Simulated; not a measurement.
## BaGaGeH: single-point calculation

System: BaGaGeH (P3m1, 4 atoms in the cell).
Method: DFT PBE, scalar-relativistic, plane waves, PAW, no spin polarisation.

The structure derives from an entry of the Crystallography Open Database. Figures and captions count atoms from 1; the log counts them from 0 in places.

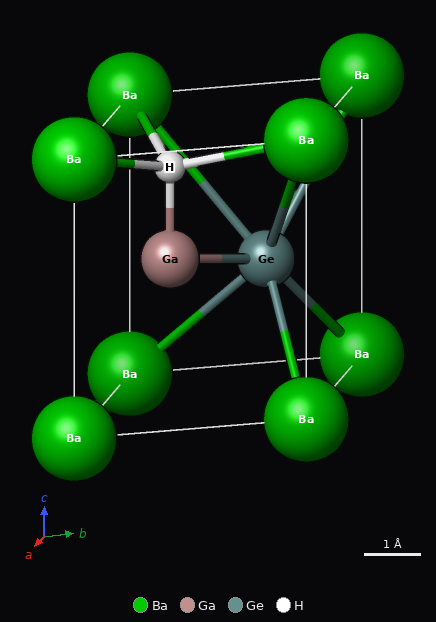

The input geometry (ball-and-stick view of the cell of the calculation, seen slightly off an axis).

Input
```yaml
crystal:
  lattice:
    - [4.3344, 0.0, 0.0]
    - [-2.1672, 3.7537005102, 0.0]
    - [0.0, 0.0, 5.1895]
  atoms:
    - { symbol: Ba, position: [0.0, 0.0, 0.0] }
    - { symbol: Ga, position: [0.6666666667, 0.3333333333, 0.5432] }
    - { symbol: Ge, position: [0.3333333333, 0.6666666667, 0.4437] }
    - { symbol: H, position: [0.6666666667, 0.3333333333, 0.873] }
basis:
  ecutwfc: 420
  fft_grid_basis: typed
kpoints:
  mp_grid: { grid: [9, 9, 8] }
hamiltonian:
  xc: pbe
scf:
  occupations: { method: gaussian, width: 0.05 }
output:
  forces: true
  stress: true
  eigenvalues: true
  bader: true
  write_density: true
  volumetric_format: npy
  elf: true
```

Hardware: 1 thread of Intel Xeon (Granite Rapids), 16 GiB of memory available, shared host.

Command:
```bash
dft run input.yaml --threads 1 --pin off --max-ram 2560MiB --backend cpu --events-out ev --progress --plain --runs-dir out
```

What the program printed
```
Engine: dft, x86_64-unknown-linux-gnu
Pseudopotentials: kind: paw
Pseudopotential: Ba, paw, valence charge 10, recommended cutoff 420 eV (normal), Ba.paw
Pseudopotential: Ga, paw, valence charge 13, recommended cutoff 420 eV (normal), Ga.paw
Pseudopotential: Ge, paw, valence charge 14, recommended cutoff 420 eV (normal), Ge.paw
Pseudopotential: H, paw, valence charge 1, recommended cutoff 420 eV (normal), H.paw
Functional definition: PBE
  parameter kappa = 0.804
  parameter beta = 0.06672455060314922
  exchange = pbe_x(kappa = kappa, mu = beta*pi^2/3)
  correlation = pbe_c(beta = beta)
Crystal: 4 atoms, lattice volume = 84.433 Å³
Basis set: ecut = 420 eV, 1643 PW (Γ), exchange–correlation on 60×60×72 points (8 copies of the dense FFT grid, shifted against one another)
Bands: 23, of which v1, the nominal top of the filled ones, is band 19 counted from 1 (18 counted from 0)
Symmetry: 6 space group operations
Space group: P3m1 (ITA 156), of the structure as read, at distance tolerance 4.4e-5 Å
k-points: 81 of 648 (time reversal used)
Non-local potential: Ba, projectors of the file, l = 0: 3, l = 1: 2, l = 2: 2, l = 3: 2
Non-local potential: Ga, projectors of the file, l = 0: 2, l = 1: 2, l = 2: 3, l = 3: 1
Non-local potential: Ge, projectors of the file, l = 0: 2, l = 1: 2, l = 2: 3, l = 3: 1
Non-local potential: H, projectors of the file, l = 0: 2, l = 1: 1
PAW form: soft (Blöchl's): semilocal exchange-correlation on the pseudo side does not see the compensation charge
PAW one-centre angular grid: Ba, 194 points (default); XC on 64 Gauss nodes
PAW one-centre angular grid: Ga, 590 points (default); XC on 64 Gauss nodes
PAW one-centre angular grid: Ge, 590 points (default); XC on 64 Gauss nodes
PAW one-centre angular grid: H, 110 points (default); XC on 64 Gauss nodes
Initial density: superposition of atomic densities (neutral atoms: chi_scale 0, normalization atom), corrected by the library's trained network
Initial wavefunctions: pseudopotential atomic-orbital guess
Functional: x = pbe(κ = 0.804, μ = 0.2195149727645171), c = pbe(β = 0.06672455060314922)
SCF iter   1: F=—  HF=-14045.452811 eV  |F-HF|=—  |Δ(HF+E_count)|=         —  Δρ=1.83e-3  dr2=3.04e-3  ethr=1.77e-3  ⟨swp⟩=7.6  Hψ=9671  notcnv=0
preconditioner: auto → Resta (q_TF=auto, 2.388 Å⁻¹)  ε∞=3.1  [insulator: Δε(μ)=0.244 eV  Ē_g=16.791 eV  σ=0.050 eV  W_gap=1.00  n_scr=20 (ndim 8)  ℏωp=24.2 eV  f_vac=0.000  D(μ)=0.00/eV (n_scr^D=0)  ε∞_Penn≈3.1]
SCF iter   2: F=—  HF=-14045.451444 eV  |F-HF|=—  |Δ(HF+E_count)|=   1.37e-3  Δρ=1.16e-3  dr2=1.18e-3  ethr=7.99e-6  ⟨swp⟩=2.0  Hψ=3812  notcnv=0
SCF iter   3: F=—  HF=-14045.451526 eV  |F-HF|=—  |Δ(HF+E_count)|=   8.25e-5  Δρ=4.90e-4  dr2=1.97e-4  ethr=3.11e-6  ⟨swp⟩=2.0  Hψ=3321  notcnv=0
SCF iter   4: F=—  HF=-14045.451394 eV  |F-HF|=—  |Δ(HF+E_count)|=   1.33e-4  Δρ=1.40e-4  dr2=2.58e-5  ethr=5.17e-7  ⟨swp⟩=2.0  Hψ=3163  notcnv=0
SCF iter   5: F=—  HF=-14045.451396 eV  |F-HF|=—  |Δ(HF+E_count)|=   2.40e-6  Δρ=5.40e-5  dr2=2.87e-6  ethr=6.80e-8  ⟨swp⟩=2.0  Hψ=3321  notcnv=0
SCF iter   6: F=—  HF=-14045.451396 eV  |F-HF|=—  |Δ(HF+E_count)|=   3.59e-7  Δρ=2.31e-5  dr2=5.09e-7  ethr=7.56e-9  ⟨swp⟩=2.0  Hψ=3321  notcnv=0
SCF iter   7: F=-14045.451397 eV  HF=-14045.451396 eV  |F-HF|=3.72e-8  |Δ(HF+E_count)|=   8.02e-9  Δρ=6.81e-6  dr2=4.38e-8  ethr=2.63e-10  ⟨swp⟩=5.6  Hψ=8785  notcnv=0
SCF 1 converged in 7 iterations: F = -14045.451397 eV  dr2 = 4.38e-8
  greatest PAW one-centre occupation: 0.998 electrons in one spin orbital (limit 2), on the Ge atom at site 2 (counted from 0), in its partial waves of l = 2
SCF converged after 7 iterations
Free energy (F): -14045.451397 eV
Harris-Foulkes:  -14045.451396 eV  (|F-HF|=3.72e-8)
Internal energy: -14045.451396 eV  (E = F + TS)
E sigma→0 (E₀):  -14045.451396 eV
Entropy (-TS):   -0.000000 eV (-0.000 meV/atom)
Fermi energy:    8.790884 eV
--- Per-component energies (eV) ---
  E_band       = -222.926122
  E_kinetic    = 410.556789
  E_local      = -5112.981656  (includes V_loc(G=0)·N_el)
  E_nonlocal   = 900.083909
  E_hartree    = 2304.764242
  E_xc         = -323.030513
  E_vxc        = -271.645194  (∫ρ·V_xc dr)
  E_paw        = -9233.766776  (= ΣΔE_a)
  E_vpaw       = -758.472320  (= ΣTr[D̂ρ^β])
  E_aug_tail   = -0.001045  (compensation charges beyond the density's cutoff)
  E_ewald      = -2991.076346
  E_smearing   = -0.000000  (= −TS)
  E_closure    = -0.000000  (closes the sum)
  Σ components = -14045.451397   (vs F -14045.451397, Δ=0.00e0)
--- Forces (eV/Å), atoms counted from 1 ---
  atom   1  Ba    -0.00000000    -0.00000000    -0.06228331
  atom   2  Ga     0.00000000     0.00000000    -0.06669845
  atom   3  Ge    -0.00000000    -0.00000000    -0.05690945
  atom   4  H      0.00000000    -0.00000000     0.18591232
  max |Σ_I F_I| component: 2.11e-5 eV/Å
--- Stress (GPa, compression-positive) ---
        1.326734       0.000000       0.000000
        0.000000       1.326734       0.000000
        0.000000       0.000000       1.425803
  P = ⅓ Tr σ = 1.3598 GPa (13.598 kbar)
--- Band table (eV; the first three rows and the last of 81) ---
  k-point 0: bands = ["-18.7365", "-14.9759", "-14.9759", "-14.9137", "-14.9137", "-14.8997", "-6.0006", "-5.9337", "-5.9337", "-5.8960", "-5.8960", "-4.1516", "-3.7534", "-3.7534", "-1.1730", "4.1940", "7.5862", "8.2001", "8.2001", "9.1897", "12.1401", "12.1401", "12.7728"]
  k-point 1: bands = ["-18.7360", "-14.9759", "-14.9759", "-14.9137", "-14.9137", "-14.8996", "-6.0000", "-5.9335", "-5.9335", "-5.8963", "-5.8963", "-4.2073", "-3.7521", "-3.7521", "-1.0502", "4.0352", "7.6906", "8.2508", "8.2508", "9.2283", "11.6917", "11.6917", "12.3599"]
  k-point 2: bands = ["-18.7347", "-14.9759", "-14.9759", "-14.9137", "-14.9137", "-14.8996", "-5.9984", "-5.9331", "-5.9331", "-5.8970", "-5.8970", "-4.3299", "-3.7489", "-3.7489", "-0.7488", "3.6553", "7.9650", "8.3876", "8.3876", "9.2808", "11.1109", "11.1109", "11.7735"]
  k-point 80: bands = ["-18.6792", "-14.9752", "-14.9752", "-14.9147", "-14.9134", "-14.8974", "-5.9813", "-5.9495", "-5.9201", "-5.9089", "-5.8940", "-4.2677", "-4.1202", "-4.0784", "0.9684", "1.7502", "5.4111", "6.2895", "8.1110", "12.0747", "12.3851", "12.7041", "13.5192"]
--- Bader charges: 4 sites ---
  site symbol  charge [e]  shift [e]
     0     Ba      1.2303     0.0000
     1     Ga      0.2237     0.0006
     2     Ge     -0.9099     0.0004
     3      H     -0.5442     0.0011
  estimated error of the sums over rays = 7.6e-4 e
```

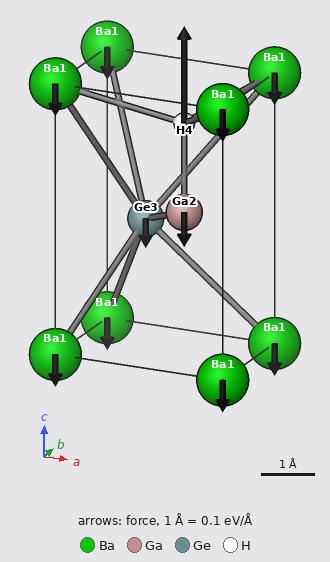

Forces on the atoms as black arrows (ball-and-stick view of the cell of the calculation, seen slightly off an axis; atoms are numbered from 1 in the order of the input). The largest act on H4 (0.19 eV/Å); Ga2 (0.07 eV/Å); Ba1 (0.06 eV/Å); Ge3 (0.06 eV/Å). The geometry is not a stationary point of this energy.

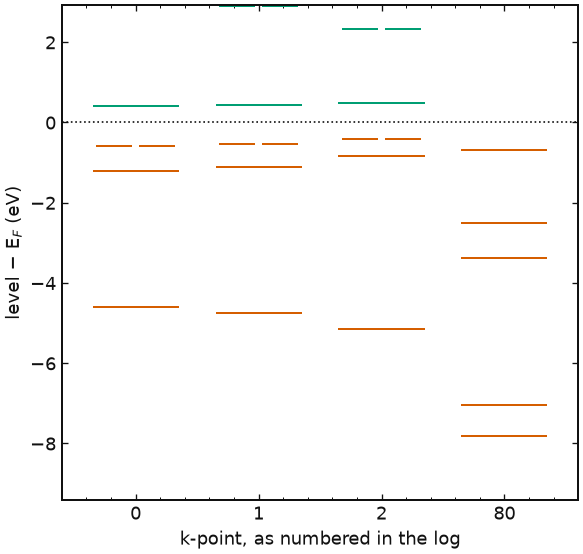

Kohn–Sham levels near the Fermi level (dotted) at the few k-points that the log prints; levels within 0.02 eV of each other stand side by side. Among these points the highest filled and lowest empty levels are 0.80 eV apart; the gap on the full mesh, 0.24 eV, has an edge at a point that isn't printed.

Summary

```json
{"quantity": "outcome", "value": "converged"}
{"quantity": "space group (tolerance 0.01 Å)", "value": "P3m1 (156)"}
{"quantity": "electrons treated", "value": "38"}
{"quantity": "free energy", "value": "−14045.4514 eV"}
{"quantity": "Fermi energy", "value": "8.791 eV"}
{"quantity": "gap on the k-point mesh", "value": "0.24 eV"}
{"quantity": "pressure", "value": "1.36 GPa"}
{"quantity": "largest force (length of the vector)", "value": "0.186 eV/Å"}
{"quantity": "wall time", "value": "45 s"}
{"quantity": "peak memory", "value": "0.49 GiB"}
```
